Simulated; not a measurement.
# CH5B2N: a spread of methods and bases, part 2 of 2

Gaussian basis; the settings change from run to run.

**7. CAM-B3LYP/6-31++G****

Set apart from the defaults: multiplicity 3.

in.yaml

```yaml
crystal:
  periodic: [false, false, false]
  atoms:
    - {symbol: B, position_ang: [-0.625779, 1.257157, -0.702426]}
    - {symbol: B, position_ang: [0.513595, 0.107466, -0.477299]}
    - {symbol: C, position_ang: [0.236650, -1.215829, 0.305828]}
    - {symbol: N, position_ang: [0.118893, -1.301036, 1.571194]}
    - {symbol: H, position_ang: [-1.286914, 1.296087, -1.702107]}
    - {symbol: H, position_ang: [-0.852214, 2.101777, 0.118634]}
    - {symbol: H, position_ang: [1.631393, 0.251957, -0.898173]}
    - {symbol: H, position_ang: [0.183210, -2.163221, -0.248143]}
    - {symbol: H, position_ang: [0.169665, -0.380558, 2.015293]}
basis:
  gaussian: {orbitals: "6-31++G**"}
magnetization: {spin_polarized: true, initial_magnetization: 2}
hamiltonian: {xc: {name: CAM-B3LYP}}
output: {forces: true}
```

Run with:

```console
> dft run in.yaml --threads 2 --pin off --events-out ev --progress --plain --max-ram 4352MiB
```

Log (excerpt; [...] marks lines left out):

```text
Functional definition: CAM-B3LYP
  name "CAM-B3LYP"
  cite "Yanai, Tew & Handy, Chem. Phys. Lett. 393, 51 (2004) doi:10.1016/j.cplett.2004.06.011"
  cite "Iikura, Tsuneda, Yanai & Hirao, J. Chem. Phys. 115, 3540 (2001) doi:10.1063/1.1383587"
  cite "Becke, Phys. Rev. A 38, 3098 (1988) doi:10.1103/PhysRevA.38.3098"
  cite "Lee, Yang & Parr, Phys. Rev. B 37, 785 (1988) doi:10.1103/PhysRevB.37.785"
  cite "Vosko, Wilk & Nusair, Can. J. Phys. 58, 1200 (1980) doi:10.1139/p80-159"
[...]
  # Exact exchange under (alpha + beta erf(omega r))/r, Becke's under what is left of 1/r.
[...]
958 factors; integrals over basis functions are off by at most 1.2e-3 eV
336 factors; integrals over basis functions are off by at most 2.3e-5 eV
[...]
mean field -3952.95153693 eV, -145.2682895754 hartree, gradient 1.2e-6 eV, S^2 2.013958; 6 other end points of the search recorded, 0 dependent functions left out
[...]
Total energy: -3952.95170177 eV, -145.2682956330 hartree
Atom 0 at    -0.625779     1.257157    -0.702426 Å, force    -0.545789     0.370699     0.524682 eV/Å
Atom 1 at     0.513595     0.107466    -0.477299 Å, force     0.899499    -0.051246    -0.172166 eV/Å
Atom 2 at     0.236650    -1.215829     0.305828 Å, force     0.242974    -1.404851    -0.503256 eV/Å
Atom 3 at     0.118893    -1.301036     1.571194 Å, force    -0.401725     1.922823    -0.100979 eV/Å
Atom 4 at    -1.286914     1.296087    -1.702107 Å, force     0.188284     0.131424    -0.108182 eV/Å
Atom 5 at    -0.852214     2.101777     0.118634 Å, force    -0.237578     0.058690     0.057489 eV/Å
Atom 6 at     1.631393     0.251957    -0.898173 Å, force    -0.228530    -0.505057    -0.797978 eV/Å
Atom 7 at     0.183210    -2.163221    -0.248143 Å, force     0.440983     0.081846    -0.341672 eV/Å
Atom 8 at     0.169665    -0.380558     2.015293 Å, force    -0.358118    -0.604329     1.442063 eV/Å
Dipole moment:    -0.017812    -0.190236     0.244904 e Å
```

Run time: 16 s. Hardware: 2 threads of Arm Neoverse N1, shared host; peak memory 0.27 GiB.

Largest force 1.967 eV/Å, dipole 1.49 D, ⟨S²⟩ 2.014.

**8. B2PLYP/STO-3G**

Set apart from the defaults: the search for lower states set to off.

Changes to in.yaml since step 7:

```diff
@@ -13,5 +13,5 @@
 basis:
-  gaussian: {orbitals: "6-31++G**"}
-magnetization: {spin_polarized: true, initial_magnetization: 2}
-hamiltonian: {xc: {name: CAM-B3LYP}}
+  gaussian: {orbitals: STO-3G}
+hamiltonian: {xc: {name: B2PLYP}}
+scf: {lower_state_search: off}
 output: {forces: true}
```

Launched as before.

Log (excerpt; [...] marks lines left out):

```text
Functional definition: B2PLYP
  name "B2PLYP"
  cite "Grimme, J. Chem. Phys. 124, 034108 (2006) doi:10.1063/1.2148954"
  cite "Becke, Phys. Rev. A 38, 3098 (1988) doi:10.1103/PhysRevA.38.3098"
  cite "Lee, Yang & Parr, Phys. Rev. B 37, 785 (1988) doi:10.1103/PhysRevB.37.785"
[...]
336 factors; integrals over basis functions are off by at most 1.0e-4 eV
[...]
mean field -3900.06267750 eV, -143.3246598408 hartree, gradient 4.8e-6 eV, S^2 0.000000; 0 other end points of the search recorded, 0 dependent functions left out
4 core orbitals not correlated: weight in the atoms' cores, before any rotation towards them, 1.000 or more for the frozen orbitals, at most 0.000 for the correlated occupied ones
reference -3900.06278520 eV, -143.3246637987 hartree; 10, 10 occupied and 11, 11 virtual orbitals, 336 factors
second order -6.45681069 eV of doubles, -0.00000000 eV of singles
[...]
Atom 0 at    -0.625779     1.257157    -0.702426 Å, force    -0.534217     0.632381    -0.082650 eV/Å
Atom 1 at     0.513595     0.107466    -0.477299 Å, force     0.765035     0.413614    -0.748731 eV/Å
Atom 2 at     0.236650    -1.215829     0.305828 Å, force     0.256425     0.584385    -2.939641 eV/Å
Atom 3 at     0.118893    -1.301036     1.571194 Å, force    -0.589899    -2.939935     2.902872 eV/Å
Atom 4 at    -1.286914     1.296087    -1.702107 Å, force     0.416614    -0.051393     0.602176 eV/Å
Atom 5 at    -0.852214     2.101777     0.118634 Å, force     0.145027    -0.520207    -0.490991 eV/Å
Atom 6 at     1.631393     0.251957    -0.898173 Å, force    -0.678451    -0.021542     0.246933 eV/Å
Atom 7 at     0.183210    -2.163221    -0.248143 Å, force     0.033335    -0.395575    -0.259853 eV/Å
Atom 8 at     0.169665    -0.380558     2.015293 Å, force     0.186133     2.298271     0.769885 eV/Å
Dipole moment:     0.043683     0.266341    -0.200794 e Å
Checks for a lower state left out: starts, cluster_reference, orbital_swaps, neighbouring_geometries, increment
```

It took 2.2 s on 2 threads of Arm Neoverse N1, shared host.

Largest force 4.173 eV/Å, dipole 1.62 D.

**9. PBE0/aug-cc-pVDZ**

This run has D4 dispersion.

Changes to in.yaml since step 8:

```diff
@@ -13,5 +13,3 @@
 basis:
-  gaussian: {orbitals: STO-3G}
-hamiltonian: {xc: {name: B2PLYP}}
-scf: {lower_state_search: off}
-output: {forces: true}
+  gaussian: {orbitals: aug-cc-pVDZ}
+hamiltonian: {xc: {name: PBE0}, dispersion: d4}
```

The command is unchanged.

Log:

```text
Functional definition: PBE0
  name "PBE0"
  cite "Adamo & Barone, J. Chem. Phys. 110, 6158 (1999) doi:10.1063/1.478522"
  cite "Perdew, Burke & Ernzerhof, Phys. Rev. Lett. 77, 3865 (1996) doi:10.1103/PhysRevLett.77.3865"
  parent pbe
  parameter a = 0.25
  parameter kappa = 0.804
  parameter beta = 0.06672455060314922
  exchange = (1 - a)*pbe_x(kappa = kappa, mu = beta*pi^2/3) + a*exact_x
  correlation = pbe_c(beta = beta)
1176 factors; their error is unknown
mean field evaluation 1: about -3948.4355 eV, gradient 4.6e1 eV
mean field evaluation 2: about -3943.7205 eV, gradient 6.4e1 eV
mean field evaluation 4: about -3953.8815 eV, gradient 4.6e0 eV
mean field evaluation 8: about -3953.9316 eV, gradient 2.4e-1 eV
mean field evaluation 16: about -3953.9118 eV, gradient 7.7e-5 eV
mean field -3953.91181974 eV, -145.3035793179 hartree, gradient 7.7e-5 eV, S^2 0.000000; 0 other end points of the search recorded, 0 dependent functions left out
reference -3953.91187208 eV, -145.3035812413 hartree; 14, 14 occupied and 123, 123 virtual orbitals, 1176 factors
Total energy: -3954.02302366 eV, -145.3076659865 hartree
```

Run time: 3.2 s. Hardware: 2 threads of Arm Neoverse N1, shared host.

**10. B97M-V/6-31++G****

Set apart from the defaults: a grid of angular degree 11.

Changes to in.yaml since step 9:

```diff
@@ -13,3 +13,3 @@
 basis:
-  gaussian: {orbitals: aug-cc-pVDZ}
-hamiltonian: {xc: {name: PBE0}, dispersion: d4}
+  gaussian: {orbitals: "6-31++G**", final_grid: {core_spheres: 5, valence_spheres: 4, degree: 11}}
+hamiltonian: {xc: {name: B97M-V}}
```

The command is unchanged.

Log (excerpt; [...] marks lines left out):

```text
Functional definition: B97M-V
  name "B97M-V"
  cite "Mardirossian & Head-Gordon, J. Chem. Phys. 142, 074111 (2015) doi:10.1063/1.4907719"
  cite "Becke, J. Chem. Phys. 107, 8554 (1997) doi:10.1063/1.475007"
  cite "Vydrov & Van Voorhis, J. Chem. Phys. 133, 244103 (2010) doi:10.1063/1.3521275"
  # Of w^i u^j: cxij and so on, Table III.
[...]
  gx(w, u) = cx00 + cx01*u + cx02*u^2 + (cx10 + cx11*u)*w
  gss(w, u) = css00 + css02*u^2 + css10*w + (css32*w^3 + css42*w^4)*u^2
  gos(w, u) = cos00 + cos01*u + cos03*u^3 + cos10*w + cos32*w^3*u^2
[...]
      + integral(e_c_pw_mod_opposite_spin*gos(b97_w_opposite, b97_u_opposite)) + vv10(b, c)
1050 factors; their error is unknown
[...]
mean field -3959.28905224 eV, -145.5011889674 hartree, gradient 2.0e-5 eV, S^2 0.000000; 0 other end points of the search recorded, 0 dependent functions left out
reference -3959.28918954 eV, -145.5011940132 hartree; 14, 14 occupied and 92, 92 virtual orbitals, 1050 factors
Total energy: -3959.28918954 eV, -145.5011940132 hartree
```

Wall time 6.5 s (2 threads of Arm Neoverse N1, shared host).

**11. The runs in one table**

```
               level  charge  multiplicity  geometry  functions  energy (eV)   time
 wB97M-V/aug-pcseg-2       0             1   relaxed        299    -3957.991   31 s
     PBE/def2-mTZVPP       0             1    scaled        106    -3952.492    9 s
     revPBE0/cc-pVTZ       0             1   relaxed        190    -3958.269  3.3 s
     RPA/aug-pcseg-2       0             1    scaled        299    -3954.761   28 s
CCSD(T)/x2c-TZVPPall       0             1    shaken        194    -3950.632   73 s
 CAM-B3LYP/6-31++G**       0             3   relaxed        106    -3952.952   16 s
       B2PLYP/STO-3G       0             1   relaxed         25    -3901.806  2.2 s
    PBE0/aug-cc-pVDZ       0             1   relaxed        137    -3954.023  3.2 s
    B97M-V/6-31++G**       0             1   relaxed        106    -3959.289  6.5 s
```

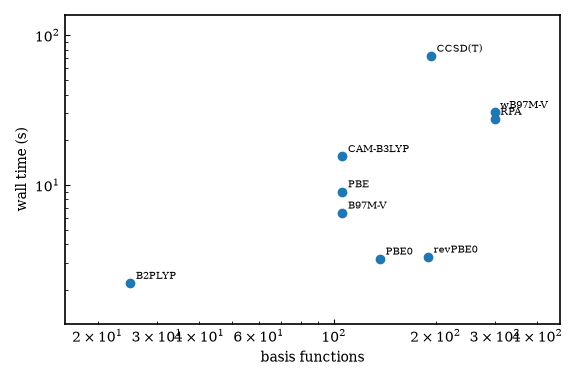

Wall time against the number of basis functions (shared host).

**12. Summary of results**

What follows sums up all 2 parts.

| quantity | value |
| --- | --- |
| runs | 9 |
| quickest | B2PLYP/STO-3G, 2.2 s |
| slowest | CCSD(T)/x2c-TZVPPall, 73 s |
| spread of total energies, same state and geometry | 57.5 eV |
| dipole, same state and geometry | 1.62 to 2.08 D |

What this shows: Run time spans a factor of 33, from B2PLYP/STO-3G to CCSD(T)/x2c-TZVPPall. The jobs differ in tasks and options as well as level. The totals spread over 57 eV; they can't be compared across methods or bases. At the PBE0-D4/def2-TZVP geometry and in the same state, runs without warnings or point charges leave forces up to 4.17 eV/Å (B2PLYP/STO-3G), against 9.7 eV/Å where the atoms were moved. At that geometry and state the dipole changes by 28 % between the lowest and highest value.
